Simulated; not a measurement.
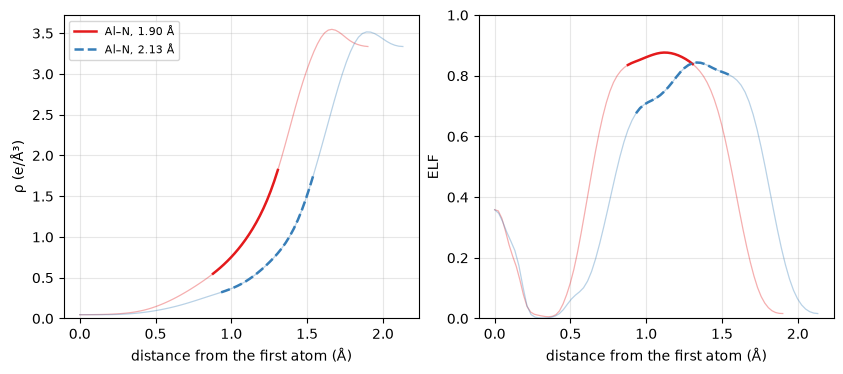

*AlN. Valence charge density (pseudo) and electron localisation function along straight lines between neighbouring atoms. Thin, pale parts lie inside the atomic spheres.*

Space group P6₃/mmc; a structure from a database of computed crystals, not necessarily the ambient phase; computed pressure about −4 GPa in this cell; PAW files of the earlier set (soft_1).

All numbers below come from DFT PBEsol, scalar-relativistic, plane waves, PAW.

Core electrons are frozen (PAW), and the valence fields are smoothed inside the atomic spheres.

Input

```
crystal:
  lattice:
    - [3.29222067, 0.0, 0.0]
    - [-1.646110335, 2.851146735, 0.0]
    - [0.0, 0.0, 4.2630965455]
  atoms:
    - { symbol: Al, position: [0.3333333333, 0.6666666667, 0.75] }
    - { symbol: Al, position: [0.6666666667, 0.3333333333, 0.25] }
    - { symbol: "N", position: [0.3333333333, 0.6666666667, 0.25] }
    - { symbol: "N", position: [0.6666666667, 0.3333333333, 0.75] }
basis:
  ecutwfc: 520.0
kpoints:
  mp_grid: { grid: [9, 9, 6] }
hamiltonian:
  xc: pbesol
  pseudopotentials: { kind: paw, paw: { folder: soft_1 } }
scf:
  occupations: { method: gaussian, width: 0.05 }
output:
  forces: true
  stress: true
  eigenvalues: true
  write_density: true
  write_potential: true
  elf: true
  volumetric_format: npy
```

Command:

```sh
dft run input.yaml --threads 1 --pin off --max-ram 2048MiB --backend cpu --events-out ev --progress --plain --runs-dir out
```

Below, planes, directions and counts refer to the conventional cell (a = 3.29 Å, b = 3.29 Å, c = 4.26 Å, α = 90.00°, β = 90.00°, γ = 120.00°).

Question: Compare the contacts.

Answer: Al–N (1.90 Å): the density is about 0.66 e/Å³ at the midpoint; the ELF peaks at about 0.90 in the valence shell of N, 0.8 Å from its nucleus, and is about 0.85 at the midpoint.
Al–N (2.13 Å): ρ is about 0.42 e/Å³ halfway; the ELF peaks at about 0.85 in the valence shell of N, 0.8 Å from its nucleus, and is about 0.75 at the midpoint.

Time and hardware: the PBEsol single point behind this (4 atoms in its input) took 0.84 s of wall time on one thread of AMD EPYC 9R45 (Zen 5), with a peak memory of 0.37 GiB. The host was shared, and the program was a development build.
